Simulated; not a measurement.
# Heat capacity of Rb from its phonons

Rb, cubic, space group Im3̄m (No. 229), a = 5.569 Å. The phonons behind the curve were computed with PBEsol by linear response on a 4 × 4 × 4 mesh of wavevectors, at the computed lattice constants.

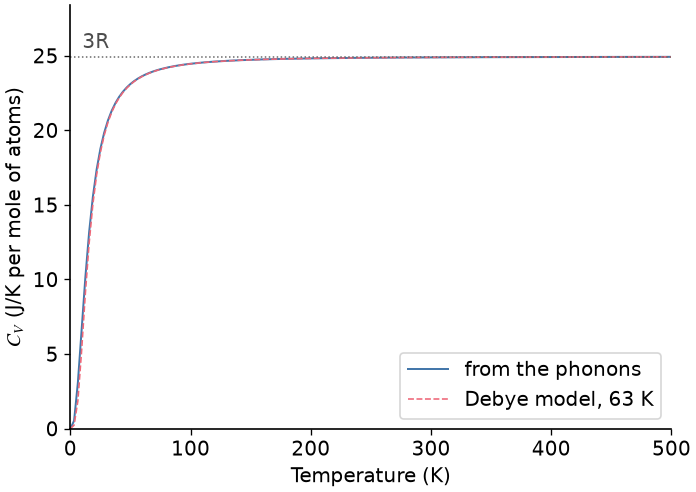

At 300 K the heat capacity is 24.9 J/K per mole of atoms, 100 % of the classical 3R = 24.9. It passes half of the classical value at 15 K. The highest phonon frequency is 50 cm⁻¹, which corresponds to 71 K: far below that temperature the stiffest modes are hardly excited. The dashed line is a Debye model with 63 K, taken from the second moment of the spectrum. It departs most near 9 K, where it is 1.4 J/K lower than the sum over the computed modes. All of this is harmonic, at constant volume.

Cost of the run (DFPT phonons, PBEsol, Rb, 1 atom, k-mesh 12×12×12, cutoff 420 eV, q-mesh 4×4×4): 81 s of wall time on 4 threads of Intel Xeon Platinum 8488C (Sapphire Rapids), shared host.
